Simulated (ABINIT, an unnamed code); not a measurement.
**NaHO (Cmcm): one start, several treatments of the self-energy**

Aim: compare treatments of exchange, screening and correlation for the gap of NaHO (Cmcm).

Calculated with ABINIT 10.8.3; LDA and many-body steps on it, plane waves.

### 1. The starting structure

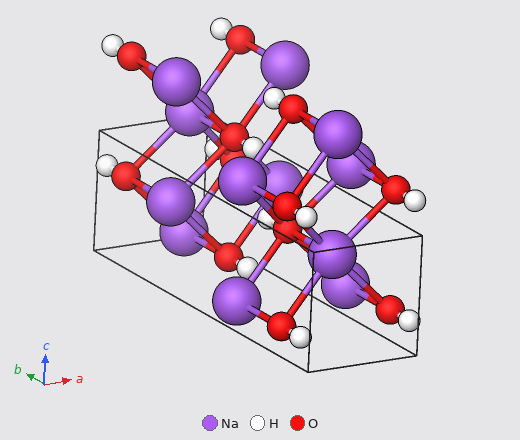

The cell as given, slightly off an axis (sodium purple, hydrogen white, oxygen red). 1×1×2 cells are drawn. This picture shows the conventional cell, with its axes. Some periodic images of atoms are drawn too.

The cell and positions are those that the Materials Project relaxed with its own functionals (PBE, PBE+U or r2SCAN), kept fixed.

### 2. Empty states on the mesh, 4×4×4 mesh, 207 bands

This step: ABINIT 10.8.3; DFT, LDA, plane waves, norm-conserving pseudopotentials.

The sums over transitions need many empty states on a uniform mesh; this step solves for them.

run.abi reads:

```
acell 3*1.0 Angstrom
rprim 
  1.684293693600 -5.451258420600 0.000000000000
  1.684293693600 5.451258420600 0.000000000000
  0.000000000000 0.000000000000 3.353144600000
ntypat 3
znucl 11 1 8
natom 6
typat 1 1 2 2 3 3
xred 
  0.339311000000 0.660689000000 0.250000000000
  0.660689000000 0.339311000000 0.750000000000
  0.041956340000 0.958043660000 0.250000000000
  0.958043660000 0.041956340000 0.750000000000
  0.869525650000 0.130474350000 0.750000000000
  0.130474350000 0.869525650000 0.250000000000
pp_dirpath "pseudos"
pseudos "Na.upf, H.upf, O.upf"
ecut 38
ngkpt 4 4 4
nshiftk 1
shiftk 0 0 0
kptopt 1
chksymbreak 0
irdden 1
istwfk *1
nband 207
prtvol 0
optdriver 6
gwr_task "HDIAGO"
paral_kgb 0
occopt 1
indata_prefix "in"
outdata_prefix "out"
tmpdata_prefix "tmp"
```

Run with:

```console
$ OMP_NUM_THREADS=1 mpirun -n 8 abinit run.abi > log
```

The program printed:

```text
.Version 10.8.3 of ABINIT. v10.8.2 released Aug 2026.

 Symmetries : space group Cm c m (# 63); Bravais oC (1-face-center ortho.)
[... echo of the input left out ...]
== DATASET  1 ==================================================================
-   mpi_nproc: 8, omp_nthreads: 1 (-1 if OMP is not activated)

--- !DatasetInfo
iteration_state: {dtset: 1, }
dimensions: {natom: 6, nkpt: 21, mband: 207, nsppol: 1, nspinor: 1, nspden: 1, mpw: 4672, }
cutoff_energies: {ecut:  38.0, pawecutdg:  -1.0, }
[...]
Direct band gap semiconductor
 Fundamental gap:     2.901 (eV)
   VBM:    -0.368 (eV) at k: [ 0.0000E+00,  0.0000E+00,  0.0000E+00]
   CBM:     2.532 (eV) at k: [ 0.0000E+00,  0.0000E+00,  0.0000E+00]
 Direct gap:         2.901 (eV) at k: [ 0.0000E+00,  0.0000E+00,  0.0000E+00]

== END DATASET(S) ==============================================================
================================================================================

 -outvars: echo values of variables after computation  --------
           etotal      0.0000000000E+00
            nband         207
             nkpt          21
          spgroup          63
 [... the other variables as echoed above ...]

 Calculation completed.
```

It took 85 s on 8 MPI ranks of AMD EPYC 9R45, shared host; peak memory 9.8 GiB; 11 min of CPU time.

Numbers from this step:

| Property | Result |
| --- | --- |
| gap | 2.901 eV |
| k of the valence top | 0, 0, 0 |
| k of the conduction bottom | 0, 0, 0 |
| least direct gap | 2.901 eV |
| k points computed | 21 |
| lowest point of the top converged band, above the valence top | 111.7697 eV |

On this mesh the gap is 2.901 eV.

The density comes from a self-consistent run that is not shown.

### 3. Screening, 4×4×4 mesh, 90 bands, screening to 141.5 eV

The RPA dielectric matrix is built and inverted for each q.

This step: RPA screening on LDA, plane waves, norm-conserving pseudopotentials.

run.abi, as its differences from that of step 2:

```diff
@@ -24,10 +24,11 @@
 chksymbreak 0
-irdden 1
 istwfk *1
-nband 207
-prtvol 0
-optdriver 6
-gwr_task "HDIAGO"
-paral_kgb 0
 occopt 1
+irdwfk 1
+optdriver 3
+nband 90
+ecuteps 5.2
+inclvkb 2
+awtr 1
+symchi 1
 indata_prefix "in"
@@ -35 +36,2 @@
 tmpdata_prefix "tmp"
+fftgw 31
```

The program printed:

```text
.Version 10.8.3 of ABINIT. v10.8.2 released Aug 2026.

 Symmetries : space group Cm c m (# 63); Bravais oC (1-face-center ortho.)
[... echo of the input left out ...]
== DATASET  1 ==================================================================
-   mpi_nproc: 8, omp_nthreads: 1 (-1 if OMP is not activated)

--- !DatasetInfo
iteration_state: {dtset: 1, }
dimensions: {natom: 6, nkpt: 21, mband: 90, nsppol: 1, nspinor: 1, nspden: 1, mpw: 4672, }
cutoff_energies: {ecut:  38.0, pawecutdg:  -1.0, }
electrons: {nelect:   3.20000000E+01, charge:   0.00000000E+00, occopt:   1.00000000E+00, tsmear:   1.00000000E-02, }

 SCREENING: Calculation of the susceptibility and dielectric matrices

 Based on a program developped by R.W. Godby, V. Olevano, G. Onida, and L. Reining.
 Incorporated in ABINIT by V. Olevano, G.-M. Rignanese, and M. Torrent.
.Using double precision arithmetic ; gwpc =  8

[... cell and pseudopotentials left out ...]
--------------------------------------------------------------------------------

 ==== K-mesh for the wavefunctions ====
 Number of points in the irreducible wedge :    21
[... list of points left out ...]
 Together with  8 symmetry operations and time-reversal symmetry
 yields    64 points in the full Brillouin Zone.

 ==== Q-mesh for the screening function ====
 Number of points in the irreducible wedge :    21
[... list of points left out ...]
 Together with  8 symmetry operations and time-reversal symmetry
 yields    64 points in the full Brillouin Zone.

 setmesh: FFT mesh size selected  =    36x   36x   36
          total number of points  =        46656

 vcoul_init : cutoff-mode = AUXILIARY_FUNCTION
 q-points for optical limit:   1
     1)      0.000010    0.000020    0.000030

- screening: taking advantage of time-reversal symmetry
- Maximum band index for partially occupied states nbvw = 16
- Remaining bands to be divided among processors   nbcw = 74
- Number of bands treated by each node ~9

 Number of electrons calculated from density =   32.0000; Expected =   32.0000
 average of density, n =  0.077012
 r_s =    1.4581
 omega_plasma =   26.7691 [eV]

 calculating chi0 at frequencies [eV] :
  1    0.000000E+00    0.000000E+00
  2    0.000000E+00    2.676911E+01

--------------------------------------------------------------------------------
  q-point number  1        q = ( 0.000000, 0.000000, 0.000000) [r.l.u.]
--------------------------------------------------------------------------------
[... chi0 elements left out ...]
 For q-point:  0.000010 0.000020 0.000030
  dielectric constant =   2.4495
  dielectric constant without local fields =   2.6193

  Average fulfillment of the sum rule on Im[epsilon] for q-point    1 :     47.31  [%]
[... wings left out ...]
  q-point number  2        q = ( 0.250000, 0.000000, 0.000000) [r.l.u.]
--------------------------------------------------------------------------------
[... chi0 elements left out ...]
  Average fulfillment of the sum rule on Im[epsilon] for q-point    2 :     55.35  [%]

 [... 19 further q-points ...]
```

Wall time 44 s (8 MPI ranks); peak memory 4.1 GiB.

This step gave:

* ε∞ with local fields, on this mesh, along the program's q direction: 2.450
* the same without local fields: 2.619
* plasma frequency: 26.77 eV
* plane waves in the screening matrix: 243

Local fields lower ε∞ by 6 %. On a Γ-centred mesh this coarse the value itself is usually too large, while a short band sum pulls it down.

### 4. G0W0, Godby-Needs plasmon pole

The self-energy is evaluated for the states that the input lists, and the levels follow from it, in one-shot runs by the linearised quasiparticle equation.

This step: G0W0 on LDA, plane waves, norm-conserving pseudopotentials.

run.abi, as its differences from that of step 3:

```diff
@@ -27,8 +27,15 @@
 irdwfk 1
-optdriver 3
+optdriver 4
 nband 90
+gwcalctyp 0
+ecutsigx 38
+symsigma 1
+nkptgw 1
+kptgw 
+  0.0000000000 0.0000000000 0.0000000000
+bdgw 
+  15 18
 ecuteps 5.2
-inclvkb 2
-awtr 1
-symchi 1
+irdscr 1
+ppmodel 1
 indata_prefix "in"
```

The program printed:

```text
.Version 10.8.3 of ABINIT. v10.8.2 released Aug 2026.

 Symmetries : space group Cm c m (# 63); Bravais oC (1-face-center ortho.)
[... echo of the input left out ...]
== DATASET  1 ==================================================================
-   mpi_nproc: 8, omp_nthreads: 1 (-1 if OMP is not activated)

--- !DatasetInfo
iteration_state: {dtset: 1, }
dimensions: {natom: 6, nkpt: 21, mband: 90, nsppol: 1, nspinor: 1, nspden: 1, mpw: 4672, }
cutoff_energies: {ecut:  38.0, pawecutdg:  -1.0, }
electrons: {nelect:   3.20000000E+01, charge:   0.00000000E+00, occopt:   1.00000000E+00, tsmear:   1.00000000E-02, }

 SIGMA: Calculation of the GW corrections

 Based on a program developped by R.W. Godby, V. Olevano, G. Onida, and L. Reining.
 Incorporated in ABINIT by V. Olevano, G.-M. Rignanese, and M. Torrent.
.Using double precision arithmetic ; gwpc =  8

[... cell and pseudopotentials left out ...]
--------------------------------------------------------------------------------

 ==== K-mesh for the wavefunctions ====
 Number of points in the irreducible wedge :    21
[... list of points left out ...]
 Together with  8 symmetry operations and time-reversal symmetry
 yields    64 points in the full Brillouin Zone.

 ==== Q-mesh for screening function ====
 Number of points in the irreducible wedge :    21
[... list of points left out ...]
 Together with  8 symmetry operations and time-reversal symmetry
 yields    64 points in the full Brillouin Zone.

 vcoul_init : cutoff-mode = AUXILIARY_FUNCTION
 q-points for optical limit:   1
     1)      0.000010    0.000020    0.000030
 setmesh: FFT mesh size selected  =    36x   36x   36
          total number of points  =        46656

 Number of electrons calculated from density =   32.0000; Expected =   32.0000
 average of density, n =  0.077012
 r_s =    1.4581
 omega_plasma =   26.7691 [eV]

 === KS Band Gaps ===
  >>>> For spin  1
   Minimum direct gap =   2.9007 [eV], located at k-point      :   0.0000  0.0000  0.0000
   Fundamental gap    =   2.9007 [eV], Top of valence bands at :   0.0000  0.0000  0.0000
                                       Bottom of conduction at :   0.0000  0.0000  0.0000
 SIGMA fundamental parameters:
 PLASMON POLE MODEL  1
 number of plane-waves for SigmaX                 4649
 number of plane-waves for SigmaC and W            243
 number of plane-waves for wavefunctions          4649
 number of bands                                    90
 number of independent spin polarizations            1
 number of spinorial components                      1
 number of k-points in IBZ                          21
 number of q-points in IBZ                          21
 number of symmetry operations                       8
 number of k-points in BZ                           64
 number of q-points in BZ                           64
 number of frequencies for dSigma/dE                 9
 frequency step for dSigma/dE [eV]                0.25
 number of omega for Sigma on real axis              0
 max omega for Sigma on real axis  [eV]           0.00
 zcut for avoiding poles [eV]                     0.10

 EPSILON^-1 parameters (SCR file):
 dimension of the eps^-1 matrix on file            243
 dimension of the eps^-1 matrix used               243
 number of plane-waves for wavefunctions          4649
 number of bands                                    90
 number of q-points in IBZ                          21
 number of frequencies                               2
 number of real frequencies                          1
 number of imag frequencies                          1

 matrix elements of self-energy operator (all in [eV])

 Perturbative Calculation

--- !SelfEnergy_ee
iteration_state: {dtset: 1, }
kpoint     : [   0.000,    0.000,    0.000, ]
spin       : 1
KS_gap     :    2.901
QP_gap     :    5.848
Delta_QP_KS:    2.947
data: !SigmaeeData |
     Band     E0 <VxcDFT>   SigX SigC(E0)      Z dSigC/dE  Sig(E)    E-E0       E
       15  -0.572 -18.965 -25.232   4.320   0.789  -0.267 -20.502  -1.537  -2.109
       16  -0.368 -19.236 -25.341   4.272   0.789  -0.267 -20.683  -1.447  -1.815
       17   2.532 -10.210  -5.699  -2.775   0.864  -0.157  -8.710   1.500   4.032
       18   8.191  -9.728  -4.407  -3.199   0.868  -0.152  -7.885   1.842  10.034

== END DATASET(S) ==============================================================
================================================================================

 -outvars: echo values of variables after computation  --------
           etotal      0.0000000000E+00
            nband          90
             nkpt          21
          spgroup          63
 [... the other variables as echoed above ...]

 Calculation completed.
```

Run time: 4.2 s. Hardware: 8 MPI ranks; peak memory 2.2 GiB.

This step gave:

```yaml
g0w0_gap_on_the_points_computed: 5.847 eV
starting_gap_on_the_mesh: 2.901 eV
k_of_the_valence_top: 0, 0, 0
k_of_the_conduction_bottom: 0, 0, 0
z_at_the_valence_top: 0.789
z_at_the_conduction_bottom: 0.864
least_direct_g0w0_gap_on_the_computed_points: 5.847 eV
```

The gap on the mesh goes from 2.90 eV to 5.85 eV, a correction of +2.95 eV.

### 5. G0W0, Hybertsen-Louie plasmon pole

run.abi, as its differences from that of step 4:

```diff
@@ -39,3 +39,3 @@
 irdscr 1
-ppmodel 1
+ppmodel 2
 indata_prefix "in"
```

The program printed:

```text
.Version 10.8.3 of ABINIT. v10.8.2 released Aug 2026.

 Symmetries : space group Cm c m (# 63); Bravais oC (1-face-center ortho.)
[... echo of the input left out ...]
== DATASET  1 ==================================================================
-   mpi_nproc: 8, omp_nthreads: 1 (-1 if OMP is not activated)

--- !DatasetInfo
iteration_state: {dtset: 1, }
dimensions: {natom: 6, nkpt: 21, mband: 90, nsppol: 1, nspinor: 1, nspden: 1, mpw: 4672, }
cutoff_energies: {ecut:  38.0, pawecutdg:  -1.0, }
electrons: {nelect:   3.20000000E+01, charge:   0.00000000E+00, occopt:   1.00000000E+00, tsmear:   1.00000000E-02, }

 SIGMA: Calculation of the GW corrections

 Based on a program developped by R.W. Godby, V. Olevano, G. Onida, and L. Reining.
 Incorporated in ABINIT by V. Olevano, G.-M. Rignanese, and M. Torrent.
.Using double precision arithmetic ; gwpc =  8

[... cell and pseudopotentials left out ...]
--------------------------------------------------------------------------------

 ==== K-mesh for the wavefunctions ====
 Number of points in the irreducible wedge :    21
[... list of points left out ...]
 Together with  8 symmetry operations and time-reversal symmetry
 yields    64 points in the full Brillouin Zone.

 ==== Q-mesh for screening function ====
 Number of points in the irreducible wedge :    21
[... list of points left out ...]
 Together with  8 symmetry operations and time-reversal symmetry
 yields    64 points in the full Brillouin Zone.

 vcoul_init : cutoff-mode = AUXILIARY_FUNCTION
 q-points for optical limit:   1
     1)      0.000010    0.000020    0.000030
 setmesh: FFT mesh size selected  =    36x   36x   36
          total number of points  =        46656

 Number of electrons calculated from density =   32.0000; Expected =   32.0000
[...]
number of k-points in IBZ                          21
 number of q-points in IBZ                          21
 number of symmetry operations                       8
 number of k-points in BZ                           64
 number of q-points in BZ                           64
 number of frequencies for dSigma/dE                 9
 frequency step for dSigma/dE [eV]                0.25
 number of omega for Sigma on real axis              0
 max omega for Sigma on real axis  [eV]           0.00
 zcut for avoiding poles [eV]                     0.10

 EPSILON^-1 parameters (SCR file):
 dimension of the eps^-1 matrix on file            243
 dimension of the eps^-1 matrix used               243
 number of plane-waves for wavefunctions          4649
 number of bands                                    90
 number of q-points in IBZ                          21
 number of frequencies                               2
 number of real frequencies                          1
 number of imag frequencies                          1

 matrix elements of self-energy operator (all in [eV])

 Perturbative Calculation

--- !SelfEnergy_ee
iteration_state: {dtset: 1, }
kpoint     : [   0.000,    0.000,    0.000, ]
spin       : 1
KS_gap     :    2.901
QP_gap     :    6.266
Delta_QP_KS:    3.365
data: !SigmaeeData |
     Band     E0 <VxcDFT>   SigX SigC(E0)      Z dSigC/dE  Sig(E)    E-E0       E
       15  -0.572 -18.965 -25.232   3.643   0.859  -0.164 -21.219  -2.254  -2.826
       16  -0.368 -19.236 -25.341   3.621   0.855  -0.170 -21.359  -2.123  -2.492
       17   2.532 -10.210  -5.699  -3.148   0.911  -0.098  -8.968   1.242   3.774
       18   8.191  -9.728  -4.407  -3.663   0.906  -0.103  -8.225   1.503   9.694

== END DATASET(S) ==============================================================
================================================================================

 -outvars: echo values of variables after computation  --------
           etotal      0.0000000000E+00
            nband          90
             nkpt          21
          spgroup          63
 [... the other variables as echoed above ...]

 Calculation completed.
```

Run time: 4.3 s. Hardware: 8 MPI ranks; peak memory 2.1 GiB.

This step gave:

```
G0W0 gap on the points computed              : 6.266 eV
starting gap on the mesh                     : 2.901 eV
k of the valence top                         : 0, 0, 0
k of the conduction bottom                   : 0, 0, 0
Z at the valence top                         : 0.855
Z at the conduction bottom                   : 0.911
least direct G0W0 gap on the computed points : 6.266 eV
```

Against G0W0 in ABINIT (4×4×4 mesh, 90 bands, screening to 141.5 eV, Godby-Needs plasmon pole), the gap moves by +0.419 eV.

### 6. G0W0, Engel-Farid plasmon pole

run.abi, as its differences from that of step 5:

```diff
@@ -39,3 +39,3 @@
 irdscr 1
-ppmodel 2
+ppmodel 4
 indata_prefix "in"
```

The program printed:

```text
.Version 10.8.3 of ABINIT. v10.8.2 released Aug 2026.

 Symmetries : space group Cm c m (# 63); Bravais oC (1-face-center ortho.)
[... echo of the input left out ...]
== DATASET  1 ==================================================================
-   mpi_nproc: 8, omp_nthreads: 1 (-1 if OMP is not activated)

--- !DatasetInfo
iteration_state: {dtset: 1, }
dimensions: {natom: 6, nkpt: 21, mband: 90, nsppol: 1, nspinor: 1, nspden: 1, mpw: 4672, }
cutoff_energies: {ecut:  38.0, pawecutdg:  -1.0, }
[...]
16  -0.368 -19.236 -25.341   4.184   0.806  -0.241 -20.784  -1.548  -1.916
       17   2.532 -10.210  -5.699  -2.860   0.876  -0.142  -8.764   1.446   3.978
       18   8.191  -9.728  -4.407  -3.269   0.879  -0.138  -7.925   1.803   9.995

== END DATASET(S) ==============================================================
================================================================================

 -outvars: echo values of variables after computation  --------
           etotal      0.0000000000E+00
            nband          90
             nkpt          21
          spgroup          63
 [... the other variables as echoed above ...]

 Calculation completed.
```

The job ended after 3.8 s (8 MPI ranks; peak memory 1.8 GiB; 29 s of CPU time).

This step gave:

```
G0W0 gap on the points computed              : 5.894 eV
starting gap on the mesh                     : 2.901 eV
k of the valence top                         : 0, 0, 0
k of the conduction bottom                   : 0, 0, 0
least direct G0W0 gap on the computed points : 5.894 eV
```

Against G0W0 in ABINIT (4×4×4 mesh, 90 bands, screening to 141.5 eV, Godby-Needs plasmon pole), the gap moves by +0.047 eV.

[end of part 1 of 2]

[Paths, hosts, dates, memory and timing lines, banners, echoed tables and standing remarks are left out of the program output.]

[Logs are printed without paths, hosts, clocks, repeated set-up lines and the standing remarks that a program may print on its own settings, such as how far it seeks lower states.]

[Runs of the session that timed out or met a known fault of the program may be left out.]

[Hosts, paths, dates, database ids (printed as entryN), source tags and the programs' standing remarks are cut or masked in the printed files.]

[G0W0 gaps are taken among the corrected bands and points alone; a level outside them can change the order at an edge.]

[Where the unnamed code stands beside ABINIT at settings called matched, ABINIT's density can come from a denser mesh and the files from another edition; pairs whose starting gaps differed by over 0.03 eV were left out, so agreement reads better than it is.]
